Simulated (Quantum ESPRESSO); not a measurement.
## ScF3 (Pm-3m): a volume series of phonon spectra

Aim: how the vibrations of ScF3 shift with volume, and the expansion that follows.

Measurements to reproduce:
- volume expansion coefficient -24 1e-6/K near room temperature (given in “Descriptors for thermal expansion in solids”, 2017, arXiv:1701.03966)

Calculated with Quantum ESPRESSO 7.5; DFT LDA, scalar-relativistic, plane waves, GBRV ultrasoft pseudopotentials.

**1. The structure**

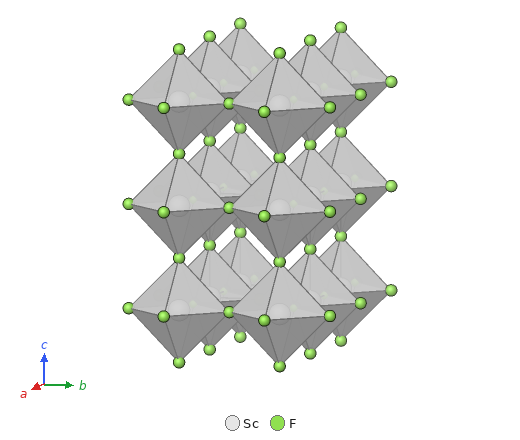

Start, viewed slightly off an axis; scandium white, fluorine green. 2×1×2 cells are drawn. Some periodic images of atoms are drawn too.

**2. Probe on a coarse mesh**

A cheap single point shows whether the cell is a metal or an insulator and how far it is from rest; that sets the k-mesh and the occupations of what follows.

Contents of probe.in:

```
&control
   calculation = 'scf'
   prefix = 'x'
   outdir = './tmp'
   pseudo_dir = './pseudo'
   tprnfor = .true.
   tstress = .true.
   verbosity = 'high'
/
&system
   ibrav = 0
   nat = 4
   ntyp = 2
   ecutwfc = 45.0
   ecutrho = 270.0
   occupations = 'smearing'
   smearing = 'gaussian'
   degauss = 0.01
/
&electrons
   conv_thr = 1.0d-07
   mixing_beta = 0.7
   electron_maxstep = 100
/
ATOMIC_SPECIES
 Sc     44.9559  Sc.upf
 F      18.9984  F.upf
CELL_PARAMETERS angstrom
     4.012450000    0.000000000    0.000000000
     0.000000000    4.012450000    0.000000000
     0.000000000    0.000000000    4.012450000
ATOMIC_POSITIONS crystal
 Sc     0.000000000   0.000000000   0.000000000
 F      0.500000000   0.000000000   0.000000000
 F      0.000000000   0.500000000   0.000000000
 F      0.000000000   0.000000000   0.500000000
K_POINTS automatic
 4 4 4 0 0 0
```

Command:

```console
> OMP_NUM_THREADS=1 mpirun -n 8 pw.x -nk 8 -in probe.in > probe.out
```

Log:

```text
Program PWSCF v.7.5

     This program is part of the open-source Quantum ESPRESSO suite
     for quantum simulation of materials; please cite
         "P. Giannozzi et al., J. Phys.:Condens. Matter 21 395502 (2009);
         "P. Giannozzi et al., J. Phys.:Condens. Matter 29 465901 (2017);
         "P. Giannozzi et al., J. Chem. Phys. 152 154105 (2020);
     in publications or presentations arising from this work. More details at

     Message from routine setup:
     using ibrav=0 with symmetry is DISCOURAGED, use correct ibrav instead

     G-vector sticks info
     --------------------
     sticks:   dense  smooth     PW     G-vecs:    dense   smooth      PW
     Sum        1229     829    249                32675    17845    2969

     Using Slab Decomposition

     bravais-lattice index     =            0
     lattice parameter (alat)  =       7.5824  a.u.
     unit-cell volume          =     435.9388 (a.u.)^3
     number of atoms/cell      =            4
     number of atomic types    =            2
     number of electrons       =        32.00
     number of Kohn-Sham states=           20
     kinetic-energy cutoff     =      45.0000  Ry
     charge density cutoff     =     270.0000  Ry
     scf convergence threshold =      1.0E-07
     mixing beta               =       0.7000
     number of iterations used =            8  plain     mixing
     Exchange-correlation=  SLA  PZ   NOGX NOGC
                           (   1   1   0   0   0   0   0)

     celldm(1)=   7.582432  celldm(2)=   0.000000  celldm(3)=   0.000000
     celldm(4)=   0.000000  celldm(5)=   0.000000  celldm(6)=   0.000000

     crystal axes: (cart. coord. in units of alat)
               a(1) = (   1.000000   0.000000   0.000000 )
               a(2) = (   0.000000   1.000000   0.000000 )
               a(3) = (   0.000000   0.000000   1.000000 )

     reciprocal axes: (cart. coord. in units 2 pi/alat)
               b(1) = (  1.000000  0.000000  0.000000 )
               b(2) = (  0.000000  1.000000  0.000000 )
               b(3) = (  0.000000  0.000000  1.000000 )

     PseudoPot. # 1 for Sc read from file:
     ./pseudo/Sc.upf
     Pseudo is Ultrasoft + core correction, Zval = 11.0
     Using radial grid of  849 points,  6 beta functions with:
                l(1) =   0
                l(2) =   0
                l(3) =   1
                l(4) =   1
                l(5) =   2
                l(6) =   2
     Q(r) pseudized with  6 coefficients,  rinner =    1.200   1.200   1.200
                                                       1.200   1.200

     PseudoPot. # 2 for F  read from file:
     ./pseudo/F.upf
     Pseudo is Ultrasoft, Zval =  7.0
     Using radial grid of  799 points,  4 beta functions with:
                l(1) =   0
                l(2) =   0
                l(3) =   1
                l(4) =   1
     Q(r) pseudized with  8 coefficients,  rinner =    0.950   0.950   0.950

     atomic species   valence    mass     pseudopotential
     Sc               11.00    44.95590     Sc( 1.00)
     F                 7.00    18.99840     F ( 1.00)

     48 Sym. Ops., with inversion, found

                                    s                        frac. trans.

      isym =  1     identity

 cryst.   s( 1) = (     1          0          0      )
                  (     0          1          0      )
                  (     0          0          1      )

 cart.    s( 1) = (  1.0000000  0.0000000  0.0000000 )
                  (  0.0000000  1.0000000  0.0000000 )
                  (  0.0000000  0.0000000  1.0000000 )

      isym =  2     180 deg rotation - cart. axis [0,0,1]

 cryst.   s( 2) = (    -1          0          0      )
                  (     0         -1          0      )
                  (     0          0          1      )

 cart.    s( 2) = ( -1.0000000  0.0000000  0.0000000 )
                  (  0.0000000 -1.0000000  0.0000000 )
                  (  0.0000000  0.0000000  1.0000000 )

      isym =  3     180 deg rotation - cart. axis [0,1,0]

 cryst.   s( 3) = (    -1          0          0      )
                  (     0          1          0      )
                  (     0          0         -1      )

 cart.    s( 3) = ( -1.0000000  0.0000000  0.0000000 )
                  (  0.0000000  1.0000000  0.0000000 )
                  (  0.0000000  0.0000000 -1.0000000 )

      isym =  4     180 deg rotation - cart. axis [1,0,0]

 cryst.   s( 4) = (     1          0          0      )
                  (     0         -1          0      )
                  (     0          0         -1      )

 cart.    s( 4) = (  1.0000000  0.0000000  0.0000000 )
                  (  0.0000000 -1.0000000  0.0000000 )
                  (  0.0000000  0.0000000 -1.0000000 )

      isym =  5     180 deg rotation - cart. axis [1,1,0]

 cryst.   s( 5) = (     0          1          0      )
[...]
cart.    s( 5) = (  0.0000000  1.0000000  0.0000000 )
[...]
isym =  6     180 deg rotation - cart. axis [1,-1,0]

 cryst.   s( 6) = (     0         -1          0      )
[...]
cart.    s( 6) = (  0.0000000 -1.0000000  0.0000000 )
[...]
isym =  7      90 deg rotation - cart. axis [0,0,-1]

 cryst.   s( 7) = (     0         -1          0      )
[...]
cart.    s( 7) = (  0.0000000  1.0000000  0.0000000 )
[...]
isym =  8      90 deg rotation - cart. axis [0,0,1]

 cryst.   s( 8) = (     0          1          0      )
[...]
cart.    s( 8) = (  0.0000000 -1.0000000  0.0000000 )
[...]
isym =  9     180 deg rotation - cart. axis [1,0,1]

 cryst.   s( 9) = (     0          0          1      )
[...]
cart.    s( 9) = (  0.0000000  0.0000000  1.0000000 )
[...]
isym = 10     180 deg rotation - cart. axis [-1,0,1]

 cryst.   s(10) = (     0          0         -1      )
[...]
cart.    s(10) = (  0.0000000  0.0000000 -1.0000000 )
[...]
isym = 11      90 deg rotation - cart. axis [0,1,0]

 cryst.   s(11) = (     0          0         -1      )
[...]
cart.    s(11) = (  0.0000000  0.0000000  1.0000000 )
[...]
isym = 12      90 deg rotation - cart. axis [0,-1,0]

 cryst.   s(12) = (     0          0          1      )
[...]
cart.    s(12) = (  0.0000000  0.0000000 -1.0000000 )
[...]
isym = 13     180 deg rotation - cart. axis [0,1,1]

[...]
occupation numbers
     1.0000   1.0000   1.0000   1.0000   1.0000   1.0000   1.0000   1.0000
     1.0000   1.0000   1.0000   1.0000   1.0000   1.0000   1.0000   1.0000
     0.0000   0.0000   0.0000   0.0000

          k = 0.0000 0.2500 0.2500 (  2213 PWs)   bands (ev):

   -46.0087 -25.2105 -25.2075 -24.9760 -20.1408 -19.6953 -19.6213  -3.0054
    -2.9568  -2.2621  -2.2488  -1.5269  -1.4958  -1.4595  -1.4114  -1.0016
     6.0343   6.0595   6.4137   7.6924

     occupation numbers
     1.0000   1.0000   1.0000   1.0000   1.0000   1.0000   1.0000   1.0000
     1.0000   1.0000   1.0000   1.0000   1.0000   1.0000   1.0000   1.0000
     0.0000   0.0000   0.0000   0.0000

          k = 0.0000 0.2500-0.5000 (  2210 PWs)   bands (ev):

[...]
6.0661   6.5059   6.8202   7.8208

     occupation numbers
[...]
0.0000   0.0000   0.0000   0.0000

          k = 0.0000-0.5000-0.5000 (  2216 PWs)   bands (ev):

[...]
6.5248   6.5248   7.1727   8.0133

     occupation numbers
[...]
0.0000   0.0000   0.0000   0.0000

          k = 0.2500 0.2500 0.2500 (  2223 PWs)   bands (ev):

[...]
6.3996   6.4477   6.4477   8.7372

     occupation numbers
[...]
0.0000   0.0000   0.0000   0.0000

          k = 0.2500 0.2500-0.5000 (  2232 PWs)   bands (ev):

[...]
6.4500   6.8223   6.8549   8.7479

     occupation numbers
[...]
0.0000   0.0000   0.0000   0.0000

          k = 0.2500-0.5000-0.5000 (  2224 PWs)   bands (ev):

   -46.0010 -25.4061 -25.4061 -25.2011 -19.6603 -19.2216 -19.2216  -3.7569
    -3.6759  -2.9709  -2.8780  -2.5748  -2.5748  -0.9119  -0.9119  -0.6426
     6.8579   6.8579   7.1952   9.1244

     occupation numbers
     1.0000   1.0000   1.0000   1.0000   1.0000   1.0000   1.0000   1.0000
     1.0000   1.0000   1.0000   1.0000   1.0000   1.0000   1.0000   1.0000
     0.0000   0.0000   0.0000   0.0000

          k =-0.5000-0.5000-0.5000 (  2272 PWs)   bands (ev):

   -45.9984 -25.4032 -25.4032 -25.4032 -19.2190 -19.2190 -19.2190  -3.7866
    -3.6722  -3.6722  -2.9431  -2.9431  -2.9431  -0.6401  -0.6401  -0.6401
     7.2200   7.2200   7.2200  10.1538

     occupation numbers
     1.0000   1.0000   1.0000   1.0000   1.0000   1.0000   1.0000   1.0000
     1.0000   1.0000   1.0000   1.0000   1.0000   1.0000   1.0000   1.0000
     0.0000   0.0000   0.0000   0.0000

     the Fermi energy is     4.1533 ev

!    total energy              =    -240.66823196 Ry
     estimated scf accuracy    <       0.00000005 Ry
     smearing contrib. (-TS)   =      -0.00000000 Ry
     internal energy E=F+TS    =    -240.66823196 Ry

     The total energy is F=E-TS. E is the sum of the following terms:
     one-electron contribution =    -165.45097873 Ry
     hartree contribution      =      94.15736619 Ry
     xc contribution           =     -40.65894711 Ry
     ewald contribution        =    -128.71567231 Ry

     convergence has been achieved in   7 iterations

     Forces acting on atoms (cartesian axes, Ry/au):

     atom    1 type  1   force =     0.00000000    0.00000000    0.00000000
     atom    2 type  2   force =     0.00000000    0.00000000    0.00000000
     atom    3 type  2   force =     0.00000000    0.00000000    0.00000000
     atom    4 type  2   force =     0.00000000    0.00000000    0.00000000
     The non-local contrib.  to forces
     atom    1 type  1   force =     0.00000000    0.00000000    0.00000000
     atom    2 type  2   force =     0.00000000    0.00000000    0.00000000
     atom    3 type  2   force =     0.00000000    0.00000000    0.00000000
     atom    4 type  2   force =     0.00000000    0.00000000    0.00000000
     The ionic contribution  to forces
     atom    1 type  1   force =    -0.00000000   -0.00000000   -0.00000000
     atom    2 type  2   force =     0.00000000   -0.00000000   -0.00000000
     atom    3 type  2   force =    -0.00000000    0.00000000   -0.00000000
     atom    4 type  2   force =    -0.00000000   -0.00000000    0.00000000
     The local contribution  to forces
     atom    1 type  1   force =     0.00000000   -0.00000000    0.00000000
     atom    2 type  2   force =     0.00000000    0.00000000    0.00000000
     atom    3 type  2   force =     0.00000000    0.00000000    0.00000000
     atom    4 type  2   force =     0.00000000    0.00000000    0.00000000
     The core correction contribution to forces
[...]
The Hubbard contrib.    to forces
     atom    1 type  1   force =     0.00000000    0.00000000    0.00000000
     atom    2 type  2   force =     0.00000000    0.00000000    0.00000000
     atom    3 type  2   force =     0.00000000    0.00000000    0.00000000
     atom    4 type  2   force =     0.00000000    0.00000000    0.00000000
     The SCF correction term to forces
     atom    1 type  1   force =    -0.00000000    0.00000000   -0.00000000
     atom    2 type  2   force =    -0.00000000   -0.00000000   -0.00000000
     atom    3 type  2   force =    -0.00000000   -0.00000000   -0.00000000
     atom    4 type  2   force =    -0.00000000   -0.00000000   -0.00000000

     Total force =     0.000000     Total SCF correction =     0.000000

     Computing stress (Cartesian axis) and pressure

          total   stress  (Ry/bohr**3)                   (kbar)     P=      -29.30
  -0.00019915   0.00000000   0.00000000          -29.30        0.00        0.00
   0.00000000  -0.00019915   0.00000000            0.00      -29.30        0.00
   0.00000000   0.00000000  -0.00019915            0.00        0.00      -29.30

     kinetic stress (kbar)  14682.82      0.00      0.00
                                0.00  14682.82      0.00
                                0.00      0.00  14682.82

     local   stress (kbar)  -9579.54     -0.00      0.00
                               -0.00  -9579.54      0.00
                                0.00      0.00  -9579.54

     nonloc. stress (kbar)   3023.26      0.00      0.00
                                0.00   3023.26      0.00
                                0.00      0.00   3023.26

     hartree stress (kbar)  10590.96     -0.00      0.00
                               -0.00  10590.96     -0.00
                                0.00     -0.00  10590.96

     exc-cor stress (kbar)  -3874.19      0.00      0.00
                                0.00  -3874.19      0.00
                                0.00      0.00  -3874.19

     corecor stress (kbar)   -394.47     -0.00      0.00
                               -0.00   -394.47     -0.00
                                0.00     -0.00   -394.47

     ewald   stress (kbar) -14478.13     -0.00      0.00
                               -0.00 -14478.13      0.00
                                0.00      0.00 -14478.13

     hubbard stress (kbar)      0.00      0.00      0.00
                                0.00      0.00      0.00
                                0.00      0.00      0.00

     DFT-D   stress (kbar)      0.00      0.00      0.00
[...]
XDM     stress (kbar)      0.00      0.00      0.00
[...]
dft-nl  stress (kbar)      0.00      0.00      0.00
                                0.00      0.00      0.00
                                0.00      0.00      0.00

     TS-vdW  stress (kbar)      0.00      0.00      0.00
                                0.00      0.00      0.00
                                0.00      0.00      0.00

     MDB     stress (kbar)      0.00      0.00      0.00
                                0.00      0.00      0.00
                                0.00      0.00      0.00

     3D-RISM stress (kbar)      0.00      0.00      0.00
                                0.00      0.00      0.00
                                0.00      0.00      0.00

     Writing all to output data dir ./tmp/x.save/ :
     XML data file, charge density, pseudopotentials, collected wavefunctions

   JOB DONE.
```

Run time: 2.5 s. Hardware: 8 MPI ranks of Arm Neoverse V1, shared host.

A gap read on the k-mesh alone can miss the band edges.

Numbers from this step:

| Item | Value |
| --- | --- |
| volume per atom | 16.15 Å³ |
| pressure | -2.93 GPa |
| gap on the k-mesh | 6.207 eV |

The start is under -2.9 GPa at this level and looks like an insulator or semiconductor on this mesh.

[end of part 1 of 8]

[Logs are printed without paths, hosts, clocks, repeated set-up lines and the standing remarks that a program may print on its own settings, such as how far it seeks lower states.]

[Hosts, paths, dates, database ids (printed as entryN), source tags and the programs' standing remarks are cut or masked in the printed files.]

[A step with changed settings may run another functional than the one named; its input shows which.]

[Pressures of single members of a volume series are the stress at the run's cutoff; with an incomplete basis they can lie off −dE/dV of the same runs, and they are not shown converged.]
